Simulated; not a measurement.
# InP: convergence and level of theory in optics

Aim: to see which settings the spectrum of InP depends on, and what each costs. The cell comes from an older database entry, whose edges can differ from later determinations, mostly by under a per cent.

Calculated with an electronic-structure code; DFT, PBE, plane-wave PAW, default files, scalar-relativistic, independent-particle optical response without local fields.

The database entry behind the starting cell differs from later determinations by our own check (0.1 to 0.3 % short, probably kX units), so it need not match the best structure at ambient conditions.

## Step 1: Starting point

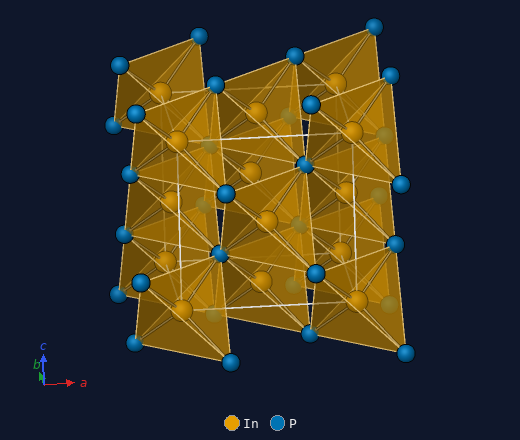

The cell as given, slightly off an axis (indium orange, phosphorus blue). This picture shows the conventional cell, with its axes. Some periodic images of atoms are drawn too.

## Step 2: Spectrum

The spectrum is a sum over vertical transitions between filled and empty bands at the fixed density, so many empty bands are needed.

input.yaml

```yaml
crystal:
  lattice:
    - [0.0, 2.9305, 2.9305]
    - [2.9305, 0.0, 2.9305]
    - [2.9305, 2.9305, 0.0]
  atoms:
    - { symbol: In, position: [0.0, 0.0, 0.0] }
    - { symbol: P, position: [0.75, 0.75, 0.75] }
kpoints:
  mp_grid: { grid: [7, 7, 7] }
scf:
  occupations: { method: fixed }
hamiltonian:
  xc: pbe
  pseudopotentials: { kind: paw }
output:
  optics:
    e_range: [0, 20]
    de: 0.05
    sigma: 0.1
    nscf_kmesh: { grid: [8, 8, 8] }
    bands: { spectra_wanted_up_to: 20 }
```

Launch:

```console
> dft run input.yaml --threads 4 --pin off --max-ram 8192MiB --backend cpu --events-out ev --progress --plain --runs-dir out
```

Numbers of over 12 decimals in the logs are rounded to 6 here.

What it wrote:

```text
[...]
Crystal: 2 atoms, lattice volume = 50.333 Å³
Basis set: ecut = 420 eV, 941 PW (Γ)
Bands: 13, of which v1, the nominal top of the filled ones, is band 9 counted from 1 (8 counted from 0)
[...]
Space group: F-43m (ITA 216), of the structure as read, at distance tolerance 3.7e-5 Å
k-points: 20 of 343 (time reversal used)
[...]
preconditioner: auto → none  [insulator: Δε(μ)=0.702 eV  Ē_g=14.743 eV  n_scr=14 (ndim 8)  ℏωp=22.2 eV  f_vac=0.021  ε∞_Penn≈3.3]
[...]
SCF 1 converged in 8 iterations: F = -6353.978111 eV  dr2 = 9.78e-12
[...]
SCF converged after 8 iterations
Free energy (F): -6353.978111 eV
[...]
Fermi energy:    6.998129 eV
[...]
(head of the table of spectra)
# eps_inf(xx yy zz) = 11.395125 11.395125 11.395125
# eps_inf_bands = all
# eps_inf_summed_bands(xx yy zz) = 11.325031 11.325031 11.325031
# eps_inf_completed(xx yy zz) = 11.395125 11.395125 11.395125
# k_sum = mesh_cells
# eps2_relative_error = 0.0030
# eps_inf_relative_error = 0.0037
# f_sum_n_eff(xx yy zz) = 12.805332 12.805332 12.805332 of n_electrons = 18.000000
# f_sum_n_eff_momentum_only(xx yy zz) = 9.854239 9.854239 9.854239
# n_bands = 35
# n_bands_set_by = photon_energy
# valid_up_to_ev = 30.595000
# evaluated_top_ev = 47.900000
# all_electron_strengths = true
# band_completion = completed
# lanczos_steps = 7
# wanted_up_to_ev = 20.000000
# change_inside_cells = 0.0014 (estimated)
```

Wall time 6.1 s (4 threads of Arm Neoverse V1, shared host); peak memory 0.55 GiB.

Numbers from this step:

```
electronic dielectric constant ε∞, mean over x, y and z (by symmetry where fewer were run)                                                          : 11.40
absorption onset, first axis (α over 10⁴ cm⁻¹, or the direct gap if that lies higher)                                                               : 0.8228 eV
main peak of Im epsilon, first axis                                                                                                                 : 4.297 eV
centre of weight of the strongest loss peak in the window                                                                                           : 14.12 eV
photocurrent from vertical transitions in a film 500 nm thick on a perfect mirror (two passes), AM1.5G, no front reflection, all carriers collected : 54.07 mA/cm²
least direct gap on the mesh                                                                                                                        : 0.7148 eV
bands summed                                                                                                                                        : 35
spectra valid up to                                                                                                                                 : 30.59 eV
program's estimate of the k-sum error in Im epsilon                                                                                                 : 0.3 %
electrons in the f-sum                                                                                                                              : 12.81
```

The Im ε, any direction has structure finer than the step of the table below, so its rows give means over 1 eV, whole bins alone (the curve runs from 0 to 20 eV). Peaks (eV: height): 2.5: 12.6, 4.3: 32.4, 5.6: 12.7.

Table of Im ε, any direction by photon energy; means over each step:

| photon energy (eV) | Im ε, any direction |
| --- | --- |
| 1 | 1.12 |
| 2 | 4.18 |
| 3 | 10.2 |
| 4 | 17.9 |
| 5 | 11.7 |
| 6 | 8.51 |
| 7 | 3.85 |
| 8 | 2.47 |
| 9 | 1.54 |
| 10 | 1.11 |
| 11 | 0.651 |
| 12 | 0.477 |
| 13 | 0.387 |
| 14 | 0.226 |
| 15 | 0.179 |
| 16 | 0.230 |
| 17 | 0.309 |
| 18 | 0.260 |
| 19 | 0.382 |

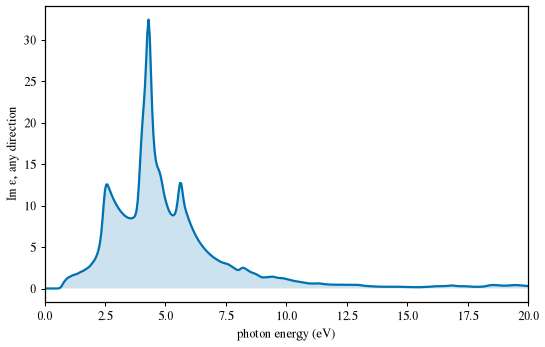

Im ε, any direction against photon energy.

## Step 3: Spin-orbit coupling

Does spin-orbit coupling matter here? It needs spinor wave functions, so it costs several times more.

This step: DFT, PBE, plane-wave PAW, default files, with spin-orbit coupling, independent-particle optical response without local fields.

input.yaml, as its differences from that of step 2:

```diff
@@ -14,3 +14,6 @@
   xc: pbe
-  pseudopotentials: { kind: paw }
+  pseudopotentials: { kind: paw_fr }
+magnetization:
+  noncollinear: true
+  spin_orbit: true
 output:
```

What it wrote:

```text
[...]
Crystal: 2 atoms, lattice volume = 50.333 Å³
Basis set: ecut = 420 eV, 941 PW (Γ)
Bands: 26, of which v1, the nominal top of the filled ones, is band 18 counted from 1 (17 counted from 0)
[...]
k-points: 20 of 343 (time reversal used)
[...]
SCF 1 converged in 9 iterations: F = -6355.904513 eV  dr2 = 5.15e-13
[...]
SCF converged after 9 iterations
Magnetization: |M| = 0.0000 μB,  M = (+0.0000, +0.0000, +0.0000) μB
[...]
Free energy (F): -6355.904513 eV
[...]
Fermi energy:    7.027061 eV
[...]
(head of the table of spectra)
# eps_inf(xx yy zz) = 11.400473 11.400473 11.400473
# eps_inf_bands = all
# eps_inf_summed_bands(xx yy zz) = 11.330415 11.330415 11.330415
# eps_inf_completed(xx yy zz) = 11.400473 11.400473 11.400473
# k_sum = mesh_cells
# eps2_relative_error = 0.0027
# eps_inf_relative_error = 0.0037
# f_sum_n_eff(xx yy zz) = 12.810682 12.810682 12.810682 of n_electrons = 18.000000
# f_sum_n_eff_momentum_only(xx yy zz) = 9.856875 9.856875 9.856875
# n_bands = 70
# n_bands_set_by = photon_energy
# valid_up_to_ev = 30.607853
# evaluated_top_ev = 48.300000
# all_electron_strengths = true
# band_completion = completed
# lanczos_steps = 7
# wanted_up_to_ev = 20.000000
# change_inside_cells = 0.0014 (estimated)
```

The job ended after 38 s (4 threads; peak memory 1 GiB; 2.4 min of CPU time).

Numbers from this step:

* absorption onset, first axis (α over 10⁴ cm⁻¹, or the direct gap if that lies higher): 0.8275 eV
* main peak of Im epsilon, first axis: 4.300 eV
* centre of weight of the strongest loss peak in the window: 14.10 eV
* photocurrent from vertical transitions in a film 500 nm thick on a perfect mirror (two passes), AM1.5G, no front reflection, all carriers collected: 54.35 mA/cm²
* least direct gap on the mesh: 0.6867 eV
* bands summed: 70
* spectra valid up to: 30.61 eV
* program's estimate of the k-sum error in Im epsilon: 0.27 %

The Im ε has structure finer than the step of the table below, so its rows give means over 1 eV, whole bins alone (the curve runs from 0 to 20 eV). Peaks (eV: height): base run 2.5: 12.6, 4.3: 32.4, 5.6: 12.7; spin-orbit coupling 2.6: 12.3, 4.3: 31.9.

The runs together. The Im ε by photon energy; means over each step:

```
photon energy (eV)  base run  spin-orbit coupling
                 1      1.12                 1.12
                 2      4.18                 4.23
                 3      10.2                 10.2
                 4      17.9                 17.8
                 5      11.7                 11.8
                 6      8.51                 8.37
                 7      3.85                 3.87
                 8      2.47                 2.47
                 9      1.54                 1.54
                10      1.11                 1.12
                11     0.651                0.651
                12     0.477                0.482
                13     0.387                0.388
                14     0.226                0.228
                15     0.179                0.185
                16     0.230                0.251
                17     0.309                0.280
                18     0.260                0.287
                19     0.382                0.379
```

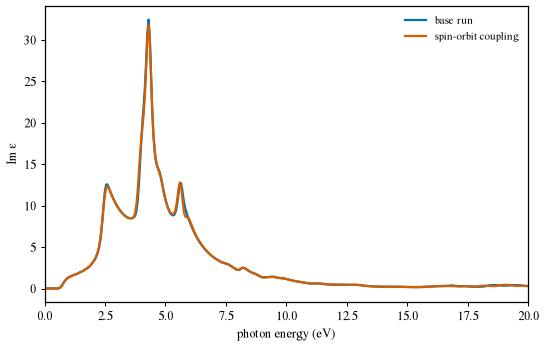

Im ε, plotted against photon energy.

ε∞ stays at 11.4, the least direct gap goes from 0.715 to 0.687 eV, the onset goes from 0.823 to 0.828 eV and the main peak stays at 4.30 eV, at 6.2 times the base run's time.

## Step 4: Summary of results

| Property | Result |
| --- | --- |
| electronic dielectric constant ε∞, mean over x, y and z (by symmetry where fewer were run) (independent particles) | 11.4 |
| absorption onset, first axis (α over 10⁴ cm⁻¹, or the direct gap if that lies higher) | 0.823 eV |
| main peak of Im epsilon, first axis | 4.30 eV |
| centre of weight of the strongest loss peak in the window, first axis | 14.1 eV |
| photocurrent from vertical transitions in a film 500 nm thick on a perfect mirror (two passes), AM1.5G, no front reflection, all carriers collected | 54.1 mA/cm² |

ε∞ changes by under 1 % in “spin-orbit coupling”. The absorption coefficient passes 10⁴ cm⁻¹ at 0.82 eV, in the infrared, so it absorbs across the visible. Excitons and phonon-assisted transitions are missing, and so are local fields; PBE gaps are as a rule too small, which pulls the onset down and ε∞ up. In the base run ε includes the program's bounded estimate of what the bands above those summed add. Spin-orbit coupling is left out of the base run although heavy atoms are present.

[Logs are printed without paths, hosts, clocks, repeated set-up lines and the standing remarks that a program may print on its own settings, such as how far it seeks lower states.]

[Hosts, paths, dates, database ids (printed as entryN), source tags and the programs' standing remarks are cut or masked in the printed files.]
